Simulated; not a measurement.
**Single-point calculation, with input and output: BaTiO$_{3}$**

System: BaTiO$_{3}$ (5 atoms in the cell).
Method: DFT PBE, scalar-relativistic, plane waves, PAW, no spin polarisation.

The structure derives from an entry of the Crystallography Open Database. It belongs to a series of runs on one base structure; here: band edges and mean potential of the bulk.

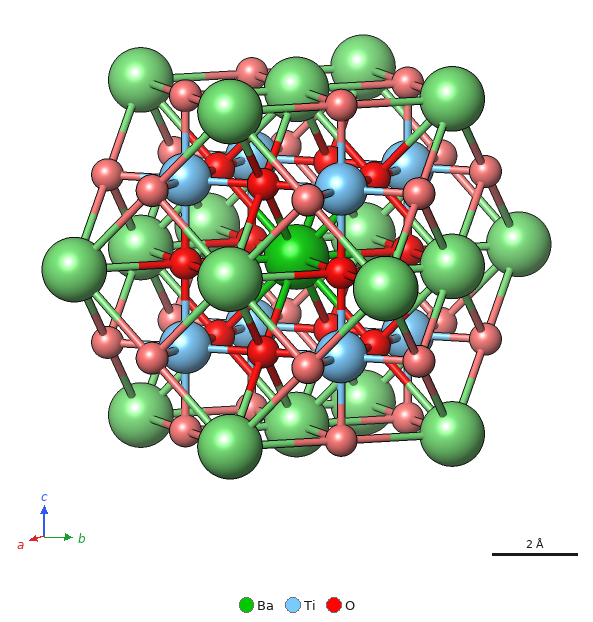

*The input geometry (ball-and-stick view of the cell of the calculation, seen slightly off an axis; neighbours outside the cell are drawn fainter). An atom can appear more than once, as a periodic image.*

**The input**
```yaml
crystal:
  lattice:
    - [4.0192501404, 0.0, 0.0]
    - [0.0, 4.0192501404, 0.0]
    - [0.0, 0.0, 4.0192501404]
  atoms:
    - { symbol: Ba, position: [0.5, 0.5, 0.5] }
    - { symbol: Ti, position: [0.0, 0.0, 0.0] }
    - { symbol: O, position: [0.5, 0.0, 0.0] }
    - { symbol: O, position: [0.0, 0.5, 0.0] }
    - { symbol: O, position: [0.0, 0.0, 0.5] }
basis:
  ecutwfc: 420
kpoints:
  mp_grid: { grid: [8, 8, 8] }
  band_path: { path: [VBM, CBM], npoints: 2 }
hamiltonian:
  xc: pbe
scf:
  occupations: { method: gaussian, width: 0.02 }
output:
  forces: true
  stress: true
  eigenvalues: true
  write_density: true
  write_potential: true
  elf: true
  volumetric_format: npy
```

Launch command:
```bash
dft run input.yaml --threads 4 --pin off --max-ram 10240MiB --backend cpu --events-out ev --progress --plain --runs-dir out
```

**What the program printed**
```
Engine: dft, x86_64-unknown-linux-gnu
Pseudopotentials: kind: paw
Pseudopotential: Ba, paw, valence charge 10, recommended cutoff 420 eV (normal), Ba.paw
Pseudopotential: Ti, paw, valence charge 12, recommended cutoff 420 eV (normal), Ti.paw
Pseudopotential: O, paw, valence charge 6, recommended cutoff 420 eV (normal), O.paw
Functional definition: PBE
  parameter kappa = 0.804
  parameter beta = 0.06672455060314922
  exchange = pbe_x(kappa = kappa, mu = beta*pi^2/3)
  correlation = pbe_c(beta = beta)
Crystal: 5 atoms, lattice volume = 64.928 Å³
Basis set: ecut = 420 eV, 1309 PW (Γ), exchange–correlation on 54×54×54 points (8 copies of the dense FFT grid, shifted against one another)
Bands: 25, of which v1, the nominal top of the filled ones, is band 20 counted from 1 (19 counted from 0)
Symmetry: 48 space group operations
Space group: Pm-3m (ITA 221), of the structure as read, at distance tolerance 4.0e-5 Å
k-points: 35 of 512
Non-local potential: Ba, projectors of the file, l = 0: 3, l = 1: 2, l = 2: 2, l = 3: 2
Non-local potential: Ti, projectors of the file, l = 0: 3, l = 1: 2, l = 2: 3, l = 3: 1
Non-local potential: O, projectors of the file, l = 0: 2, l = 1: 2, l = 2: 1
PAW form: soft (Blöchl's): semilocal exchange-correlation on the pseudo side does not see the compensation charge
PAW one-centre angular grid: Ba, 194 points (default); XC on 64 Gauss nodes
PAW one-centre angular grid: Ti, 590 points (default); XC on 64 Gauss nodes
PAW one-centre angular grid: O, 110 points (default); XC on 64 Gauss nodes
Initial density: superposition of atomic densities (neutral atoms: chi_scale 0, normalization atom), corrected by the library's trained network
Initial wavefunctions: pseudopotential atomic-orbital guess
Functional: x = pbe(κ = 0.804, μ = 0.2195149727645171), c = pbe(β = 0.06672455060314922)
SCF iter   1: F=—  HF=-10159.565234 eV  |F-HF|=—  |Δ(HF+E_count)|=         —  Δρ=1.58e-3  dr2=8.78e-4  ethr=1.77e-3  ⟨swp⟩=6.4  Hψ=4401  notcnv=0
preconditioner: auto → Resta (q_TF=auto, 2.517 Å⁻¹)  ε∞=5.9  [insulator: Δε(μ)=1.770 eV  Ē_g=11.744 eV  σ=0.020 eV  W_gap=1.00  n_scr=18 (ndim 8)  ℏωp=26.1 eV  f_vac=0.000  D(μ)=0.00/eV (n_scr^D=0)  ε∞_Penn≈5.9]
SCF iter   2: F=—  HF=-10159.565519 eV  |F-HF|=—  |Δ(HF+E_count)|=   2.86e-4  Δρ=7.59e-4  dr2=2.12e-4  ethr=2.19e-6  ⟨swp⟩=2.0  Hψ=1835  notcnv=0  defer=10
SCF iter   3: F=—  HF=-10159.565653 eV  |F-HF|=—  |Δ(HF+E_count)|=   1.34e-4  Δρ=1.08e-4  dr2=1.32e-5  ethr=5.31e-7  ⟨swp⟩=2.8  Hψ=1361  notcnv=0  defer=14
SCF iter   4: F=—  HF=-10159.566443 eV  |F-HF|=—  |Δ(HF+E_count)|=   7.90e-4  Δρ=4.41e-5  dr2=9.32e-7  ethr=3.31e-8  ⟨swp⟩=2.1  Hψ=1501  notcnv=0  defer=14
iter 5 did not close the SCF: its close was put off for the readings that it lacked (scf_convergence_deferred on its scf_iter line)
SCF iter   5: F=-10159.566443 eV  HF=-10159.566443 eV  |F-HF|=1.09e-8  |Δ(HF+E_count)|=   1.01e-7  Δρ=8.52e-6  dr2=3.79e-8  ethr=2.33e-9  ⟨swp⟩=2.1  Hψ=1397  notcnv=0  defer=14
SCF iter   6: F=-10159.566443 eV  HF=-10159.566443 eV  |F-HF|=2.95e-10  |Δ(HF+E_count)|=   4.17e-9  Δρ=3.72e-6  dr2=4.49e-9  ethr=9.49e-11  ⟨swp⟩=9.6  Hψ=6524  notcnv=0
SCF 1 converged in 6 iterations: F = -10159.566443 eV  dr2 = 4.49e-9
  greatest PAW one-centre occupation: 0.999 electrons in one spin orbital (limit 2), on the Ti atom at site 1 (counted from 0), in its partial waves of l = 0
NSCF: frozen V_eff on 20 k-points
NSCF: frozen V_eff on 20 k-points
NSCF: frozen V_eff on 20 k-points
NSCF: frozen V_eff on 20 k-points
NSCF: frozen V_eff on 4 k-points
NSCF: frozen V_eff on 6 k-points
NSCF: frozen V_eff on 6 k-points
NSCF: frozen V_eff on 6 k-points
NSCF: frozen V_eff on 6 k-points
NSCF: frozen V_eff on 3 k-points
NSCF: frozen V_eff on 3 k-points
SCF converged after 6 iterations
Free energy (F): -10159.566443 eV
Harris-Foulkes:  -10159.566443 eV  (|F-HF|=2.95e-10)
Internal energy: -10159.566443 eV  (E = F + TS)
E sigma→0 (E₀):  -10159.566443 eV
Fermi energy:    11.019528 eV
--- Per-component energies (eV) ---
  E_band       = -147.417600
  E_kinetic    = 968.483292
  E_local      = -2108.764057  (includes V_loc(G=0)·N_el)
  E_nonlocal   = 203.315749
  E_hartree    = 821.862468
  E_xc         = -491.133738
  E_vxc        = -545.683791  (∫ρ·V_xc dr)
  E_paw        = -6744.222665  (= ΣΔE_a)
  E_vpaw       = -308.502439  (= ΣTr[D̂ρ^β])
  E_aug_tail   = 0.007357  (compensation charges beyond the density's cutoff)
  E_ewald      = -2809.114849
  E_smearing   = -0.000000  (= −TS)
  E_closure    = 0.000000  (closes the sum)
  Σ components = -10159.566443   (vs F -10159.566443, Δ=0.00e0)
--- Forces (eV/Å), atoms counted from 1 ---
  atom   1  Ba     0.00000000    -0.00000000     0.00000000
  atom   2  Ti    -0.00000000    -0.00000000     0.00000000
  atom   3  O     -0.00000000    -0.00000000     0.00000000
  atom   4  O      0.00000000     0.00000000    -0.00000000
  atom   5  O      0.00000000     0.00000000     0.00000000
  max |Σ_I F_I| component: 3.94e-29 eV/Å
--- Stress (GPa, compression-positive) ---
        0.002035      -0.000000       0.000000
        0.000000       0.002035       0.000000
       -0.000000      -0.000000       0.002035
  P = ⅓ Tr σ = 0.0020 GPa (0.020 kbar)
--- Band table (eV; the first three rows and the last of 35) ---
  k-point 0: bands = ["-46.4719", "-22.6852", "-22.6852", "-22.6852", "-14.5375", "-6.6870", "-6.0153", "-6.0153", "0.2728", "0.2728", "0.2728", "7.8600", "7.8600", "7.8600", "9.0384", "9.0384", "9.0384", "10.0087", "10.0087", "10.0087", "11.9117", "11.9117", "11.9117", "14.0107", "14.0107"]
  k-point 1: bands = ["-46.4718", "-22.6923", "-22.6849", "-22.6849", "-14.5212", "-6.6926", "-6.0107", "-6.0048", "0.2959", "0.2959", "0.3311", "7.6087", "7.8213", "7.8213", "8.8714", "8.8714", "8.9139", "9.6220", "9.8962", "9.8962", "11.9292", "12.2182", "12.2182", "14.0114", "14.4341"]
  k-point 2: bands = ["-46.4715", "-22.7095", "-22.6842", "-22.6842", "-14.4813", "-6.7501", "-5.9997", "-5.9270", "0.3532", "0.3532", "0.4703", "7.0124", "7.6922", "7.6922", "8.5732", "8.5732", "8.6404", "8.9368", "9.6878", "9.6878", "11.9724", "12.8396", "12.8396", "14.0130", "15.2017"]
  k-point 34: bands = ["-46.4696", "-22.7280", "-22.7280", "-22.7280", "-14.2866", "-5.7919", "-5.7919", "-5.7919", "-0.4171", "-0.4171", "-0.4171", "5.7104", "6.3654", "6.3654", "7.7851", "7.7851", "7.7851", "10.1274", "10.1274", "10.1274", "14.2584", "14.2584", "14.2584", "16.9078", "16.9078"]
```

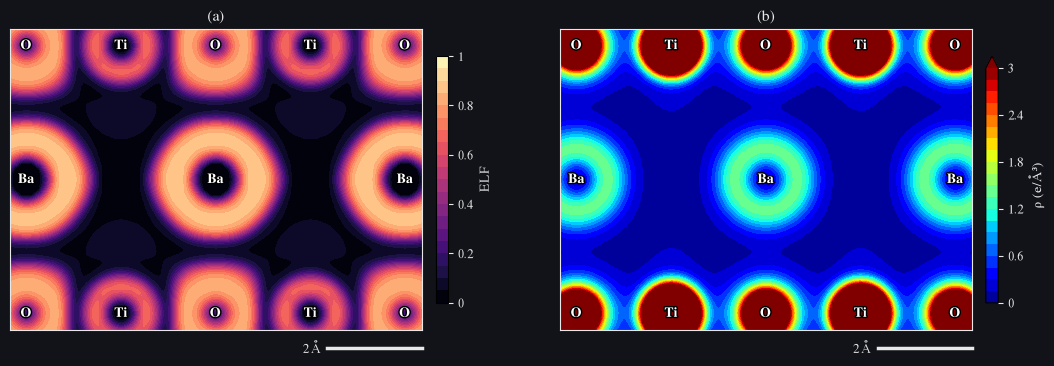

*(a) electron localisation function; (b) valence electron density on the (101̄) plane of the conventional cell.*

Atoms in the plane: Ba, Ti and O. Ti–O (2.01 Å): ρ at the midpoint is about 0.62 e/Å³; the ELF is about 0.20 at the midpoint. Ba–O (2.84 Å): the density is about 0.19 e/Å³ at the midpoint; the ELF is about 0.10 at the midpoint, as expected for ionic bonding with no shared pair. Away from the nuclei the density in this plane falls to 0.03 e/Å³ at its lowest. The strong features right at Ba and Ti lie inside the PAW spheres (semicore, d or f shells) and say nothing about bonding. In a PAW calculation such maps are meaningful between the atoms, not at the nuclei.

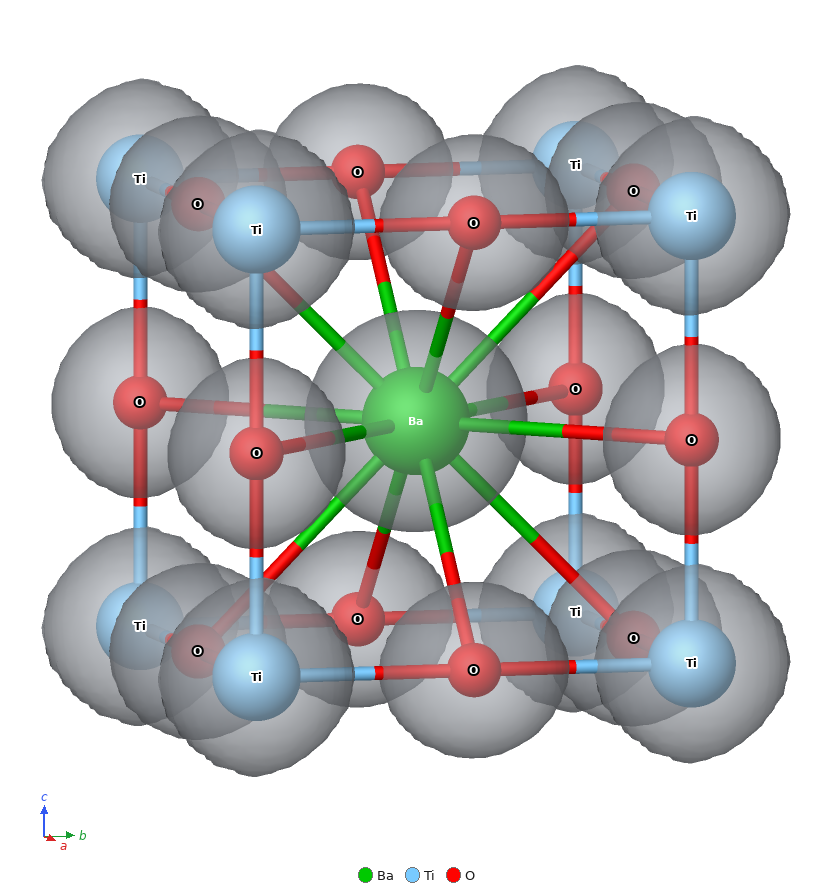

*Isosurface of the valence pseudo-density at 0.8 e/Å³ (grey), seen slightly off an axis. Sticks mark near contacts. The outline is the cell set on symmetry axes.*

At this value the density breaks into separate islands; it holds about 70 % of the electrons treated as valence (semicore included). It is pinched off along the Ti–O (2.01 Å) and Ba–O (2.84 Å) contacts. On the grid the lowest density along these lines, outside the cores, is 0.62 e/Å³ (Ti–O, 2.01 Å) and 0.17 e/Å³ (Ba–O, 2.84 Å).

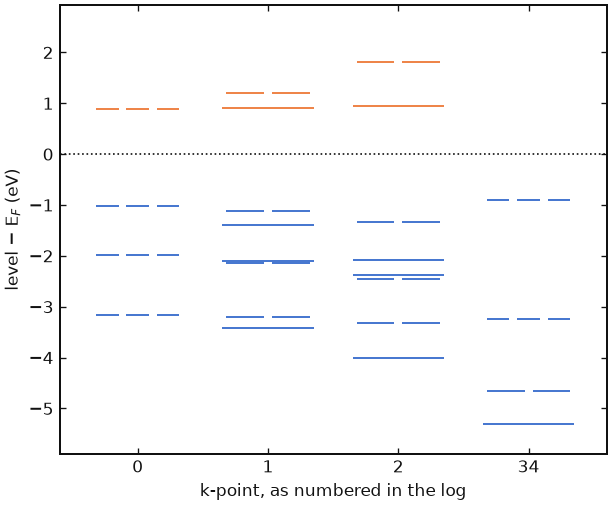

*Kohn–Sham levels near the Fermi level (dotted) at the few k-points that the log prints; levels within 0.02 eV of each other stand side by side.*

Among these points the highest filled and lowest empty levels are 1.78 eV apart, which is the gap on the mesh.

**Summary**

| quantity | value |
| --- | --- |
| outcome | converged |
| space group (tolerance 0.01 Å) | Pm-3m (221) |
| electrons treated | 40 |
| free energy | −10159.5664 eV |
| Fermi energy | 11.020 eV |
| gap on the k-point mesh | 1.78 eV |
| gap on the band path | 1.78 eV |
| pressure | 0.00 GPa |
| largest force (length of the vector) | under 0.001 eV/Å |
| hardware | 4 threads of Intel Xeon (Granite Rapids), 32 GiB of memory available, shared host |
| wall time | 1.8 s (CPU time 5.5 s) |
| peak memory | 0.46 GiB |
